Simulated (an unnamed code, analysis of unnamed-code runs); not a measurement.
# Na-H pair in ZnO: local vibrational mode, LDA, part 2 of 2

How near does this set-up come to the measured local vibrational mode? Subject: Na-H pair in ZnO. Set-up: LDA, 72-site cell, LDA lattice, 420 eV, k: the single point 1/4 1/4 1/4. The model is a cell of 72 host atoms with Na put on another atom's site and H put in between. The frequencies come from force constants among the defect atom and its neighbours, with the masses of the isotopes named. A local or semilocal functional is the cheapest first rung.

unnamed code; LDA, 72-site cell, LDA lattice, 420 eV, k: the single point 1/4 1/4 1/4.

So far: Starting point; Relaxation, charge 0.

## (2) Relaxation, charge 0 (continued)

Level of this step: plane-wave PAW DFT, LDA; relaxation of all atoms of a defect supercell (unnamed code).

The steps of the relaxation:

```
step  energy less that of the first step (eV)  largest force component (eV/Å)
   1                                   0.0000                          2.9301
   2                                  -1.2049                          1.6557
   3                                  -1.9903                          0.2074
   4                                  -2.0148                          0.0486
   5                                  -2.0142                          0.2226
   6                                  -2.0164                          0.0181
   7                                  -2.0166                          0.0105
   8                                  -2.0165                          0.0063
```

Relaxation step 5 was tried and not accepted.

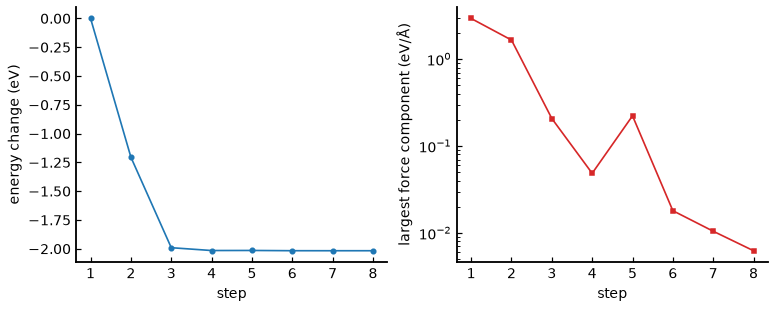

Energy and largest force along the relaxation.

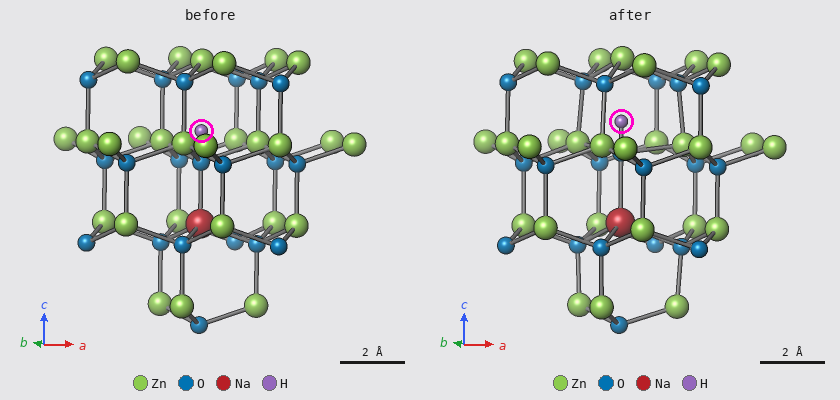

Before and after: the atoms that start within 5 Å of the centre. H73, which moves most, is ringed if it is among them.

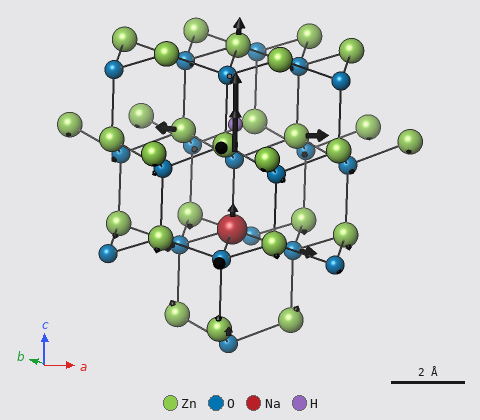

Displacements in the relaxation from the typed sites near the centre, exaggerated, the mean shift taken out; the longest in the cell stands for 0.36 Å.

The atoms that moved most (Å, from the sites as typed, ahead of the random displacement, the mean shift of all atoms taken out):

```
atom      dx      dy      dz  length
 H73  -0.010   0.004   0.365   0.365
 O39  -0.003   0.003   0.357   0.357
Zn37  -0.174   0.103  -0.002   0.202
Zn61   0.165   0.099   0.000   0.193
Zn29  -0.002  -0.192  -0.001   0.192
 O28   0.001  -0.148  -0.019   0.149
 O60   0.127   0.069  -0.019   0.145
 O36  -0.122   0.068  -0.020   0.141
```

Neighbours of the ideal centre at the end:

```
atom  distance (Å)
 O39         0.840
Na38         1.360
 H73         1.829
Zn29         2.314
Zn61         2.318
Zn37         2.321
 O36         2.895
 O60         2.900
 O28         2.901
```

Neighbours of the added atoms: H73: O39 0.99, Zn34 2.00, Zn37 2.16 Å.

Read from the output:

```yaml
free_energy: -135107.2196 eV
```

The relaxation ends 28 meV an atom lower than the displaced start, with a largest force component of 0.0063 eV/Å.

## (3) Local vibrational modes

A local mode lives on the defect and the atoms next to it, so only the sites listed in the input are displaced, which costs far fewer SCF runs than the whole cell would.

This step: plane-wave PAW DFT, LDA; finite-displacement force constants among the atoms nearest to a defect, the others at rest.

Input file modes/input.yaml:

```yaml
crystal:
  lattice:
    - [9.56031259, 0.0, 0.0]
    - [-4.78015629, 8.27947357, 0.0]
    - [0.0, 0.0, 10.30720213]
  atoms:
    - { symbol: Zn, position: [0.111818383, 0.222885708, 0.248517494] }
    - { symbol: Zn, position: [0.222225062, 0.1106519, -0.000417347] }
[... 4 atom lines left out ...]
    - { symbol: O, position: [0.218929395, 0.110303231, 0.687130131] }
[... 7 atom lines left out ...]
    - { symbol: O, position: [0.21885193, 0.442207582, 0.686935594] }
[... 12 atom lines left out ...]
    - { symbol: O, position: [0.435953134, 0.204409482, 0.437221707] }
    - { symbol: Zn, position: [0.432935862, 0.199047915, 0.749800788] }
[... 1 atom line left out ...]
    - { symbol: O, position: [0.558295554, 0.110448565, 0.686978139] }
[... 4 atom lines left out ...]
    - { symbol: O, position: [0.436144766, 0.563849753, 0.437121923] }
    - { symbol: Zn, position: [0.432745087, 0.567981613, 0.749744423] }
    - { symbol: Na, position: [0.555847885, 0.444168242, 0.510334812] }
    - { symbol: O, position: [0.555679363, 0.444798267, 0.723760209] }
[... 20 atom lines left out ...]
    - { symbol: O, position: [0.795463041, 0.563857364, 0.437251866] }
    - { symbol: Zn, position: [0.801361471, 0.567571011, 0.749949186] }
[... 11 atom lines left out ...]
    - { symbol: H, position: [0.555029408, 0.444889941, 0.819762809] }
basis:
  ecutwfc: 420
  xc_grid: 2
hamiltonian:
  xc: lda
kpoints:
  mp_grid: { grid: [1, 1, 1], shift: [0.25, 0.25, 0.25] }
scf:
  occupations: { method: fermi_dirac, width: 0.01 }
  max_iter: 120
output: {}
checkpoint:
  read: "../relax.run"
phonons:
  supercell: [1, 1, 1]
  displaced_sites: [28, 33, 36, 38, 72]
```

The run is started by

```sh
$ dft run input.yaml --threads 4 --pin off --max-ram 7536MiB --backend cpu --events-out ev --progress --plain --runs-dir out
```

Numbers of over 12 decimals in the logs are rounded to 6 here.

The log of the run:

```text
[...]
Crystal: 73 atoms, lattice volume = 815.860 Å³
Basis set: ecut = 420 eV, 15935 PW (Γ), exchange–correlation on 128×128×144 points (8 copies of the dense FFT grid, shifted against one another)
Bands: 396, of which v1, the nominal top of the filled ones, is band 323 counted from 1 (322 counted from 0)
Symmetry: 1 space group operations
k-points: 1
[...]
Stability of the state it starts from, as read at its close in the unpolarized treatment: not read negative (Ritz values of 1 − χ₀K, real part plus size of imaginary part, from 1.0 to 1.6, by its mixing steps under no symmetry)
[...]
iter 1 solved again at ethr=2.48e-12 eV; its pass at ethr=3.10e-3 eV (dr2=1.61e-8 eV) is discarded
[...]
SCF iter   5: F=-135107.219572 eV  HF=-135107.219572 eV  |F-HF|=5.82e-11  |Δ(HF+E_count)|=  8.73e-11  Δρ=6.15e-8  dr2=2.65e-11  ethr=1.00e-12  ⟨swp⟩=4.0  Hψ=1329  notcnv=0
[...]
symmetry images taken by strict's conditions (phonons.symmetry_images: auto; settled by no image being taken that strict refuses)
  force constants formed among 5 of 73 sites (Zn 28, Zn 33, Zn 36, O 38, H 72); the other 68 at rest. The modes move the named sites alone.
  the frequencies, the zero-point energy and the sums are of the block with the acoustic sum rule laid on its rows. Row sums over every site: 2.9e-4 eV/Å² at the most
  transpose residual: 1.1e-4 eV/Å²
  largest component of a force at the reference: 4.8e-3 eV/Å on a named site, 6.3e-3 eV/Å on a site at rest
  frequencies among the named sites at Γ of the cell (cm⁻¹): 116.02 169.05 185.91 190.00 197.77 221.32 253.91 259.05 264.47 374.50 379.25 384.99 744.55 754.77 3389.28
  unstable modes among the named sites: 0
  frequencies as built, with no sum rule (cm⁻¹): 116.01 169.05 185.91 190.00 197.77 221.32 253.91 259.05 264.47 374.50 379.25 384.99 744.51 754.73 3389.28
  zero-point energy: 0.488798 eV/cell   skipped modes (ω ≤ 0): 0
  not written: the harmonic force-constant file, the file of eigenvectors (these modes' are written with the force constants), the density of states and the dispersion, which are of every site
[key lines of the parts left out:]
SCF converged after 5 iterations
Free energy (F): -135107.219572 eV
Fermi energy:    8.554041 eV
```

Run time: 10 min. Hardware: 4 threads of Arm Neoverse V2, shared host; peak memory 2 GiB.

The column dr2 measures how far the density is from self-consistency, as an energy; F and HF (Harris–Foulkes) agree once it is small.

Read from the output:

```yaml
free_energy: -135107.2196 eV
```

The modes with the largest weight on the probed atoms (the light atom of a pair), for the masses of each isotope. Modes of the displaced atoms (local only where they lie over the host's phonons):

```
isotopes  mode (cm⁻¹)  share of the defect atoms
       H         3390                      0.944
       H        754.8                      0.964
       H        744.6                      0.968
       D         2464                      0.892
       D        544.8                      0.912
       D        535.7                      0.924
```

## (4) What came out

| Quantity | Value |
| --- | --- |
| distance from the defect atom to its nearest neighbour | 0.990 Å |
| O-H stretch, 1H | 3390 cm⁻¹ |
| time of the whole chain | 13 min on 4 threads |

What this shows: O-H stretch, 1H: computed 3390 cm⁻¹, measured 3304 cm⁻¹; 86 cm⁻¹ (3 %) above the measurement. The computed value is harmonic, while the measured line is the anharmonic fundamental, which for X–H stretches usually lies a few per cent lower. Only the named neighbours move, so modes near the host's band are approximate.

[Logs are printed without paths, hosts, clocks, repeated set-up lines and the standing remarks that a program may print on its own settings, such as how far it seeks lower states.]

[Hosts, paths, dates, database ids (printed as entryN), source tags and the programs' standing remarks are cut or masked in the printed files.]

[For some hosts the program warned that the k-mesh of the response run may be too coarse for force constants and the static dielectric constant; such warnings are not shown here.]
